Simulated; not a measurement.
# CsH: B_T against temperature, fitted and tested on a withheld row

The database entry behind the starting cell differs from later determinations by our own check (0.1 to 0.3 % short, probably kX units), so it need not match the best structure at ambient conditions.

System: CsH, 1 Cs and 1 H in the cell, space group Fm-3m. Cell as run: a = 4.311, b = 4.311, c = 4.311 Å, angles 60.0, 60.0, 60.0°, 2 atoms. From the study “Quasi-harmonic thermodynamics of CsH (Fm-3m)”.

Method: DFT LDA, scalar-relativistic, plane waves, PAW. Settings shared by all rows: cutoff 487.2 eV, 8×8×8 k-mesh, fixed occupations, 2×2×2 q-mesh. The program's warnings: thermal expansion settings.

Quasi-harmonic; a, b, c are the run's own cell vectors.

The table, with one value held back:

| temperature (K) | B_T (GPa) |
| --- | --- |
| 0 | 11.05 |
| 25 | 11.02 |
| 50 | 10.94 |
| 75 | 10.85 |
| 100 | 10.75 |
| 125 | 10.63 |
| 150 | 10.51 |
| 175 | 10.37 |
| 200 | 10.22 |
| 225 | 10.07 |
| 250 | 9.90 |
| 275 | 9.73 |
| 298.15 | 9.57 |
| 300 | 9.56 |
| 325 | 9.38 |
| 350 | 9.20 |
| 375 | 9.01 |
| 400 | 8.82 |
| 425 | 8.63 |
| 450 | 8.43 |
| 475 | ? |
| 500 | 8.03 |

**Question.** Fit the rows given and predict the B_T at temperature = 475 K.

**Law.** Once most modes are excited, both the growth of the volume and the vibrations' own part of the curvature go almost in proportion to T, so B_T is close to a straight line. Only rows from 300 K up are used. In symbols, B_T = c0 + c1 τ, τ = T/100 K, with B_T in GPa.

**Fit.** Least squares on 8 rows: the means are 3.90625 for τ and 8.8825 for the value; the sums about the means are Sxx = 3.11719 and Sxy = -2.38313. So c1 = Sxy/Sxx = -0.76451 and c0 = 8.8825 − c1 × 3.90625 = 11.8689.

| temperature (K) | τ | computed | fit | computed − fit |
| --- | --- | --- | --- | --- |
| 300 | 3 | 9.56 | 9.575 | -0.015 |
| 325 | 3.25 | 9.38 | 9.384 | -0.004 |
| 350 | 3.5 | 9.20 | 9.193 | 0.007 |
| 375 | 3.75 | 9.01 | 9.002 | 0.008 |
| 400 | 4 | 8.82 | 8.811 | 0.009 |
| 425 | 4.25 | 8.63 | 8.620 | 0.010 |
| 450 | 4.5 | 8.43 | 8.429 | 0.001 |
| 500 | 5 | 8.03 | 8.046 | -0.016 |

The modulus falls by 0.765 GPa for each 100 K, 8 % of its value at 300 K.

**Prediction.** At temperature = 475 K, τ = 4.75, so the law predicts 8.237 GPa. The computed value is 8.23 GPa, within one unit of its last digit of the prediction. The row lies between fitted rows, so this is an interpolation. The miss is of the size of the rounding of the printed values.

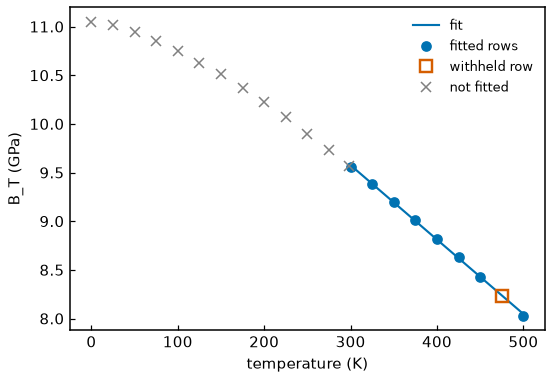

The rows, the fitted law and the withheld row.

Run time: 4.2 min on 2 threads of Arm Neoverse V2, shared host (DFPT phonons and thermal expansion, LDA, CsH, 2 atoms, k-mesh 8×8×8, cutoff 487.2 eV, q-mesh 2×2×2).

[Hosts, paths, dates, database ids (printed as entryN), source tags and the programs' standing remarks are cut or masked in the printed files.]

[A step with changed settings may run another functional than the one named; its input shows which.]

[Pressures of single members of a volume series are the stress at the run's cutoff; with an incomplete basis they can lie off −dE/dV of the same runs, and they are not shown converged.]
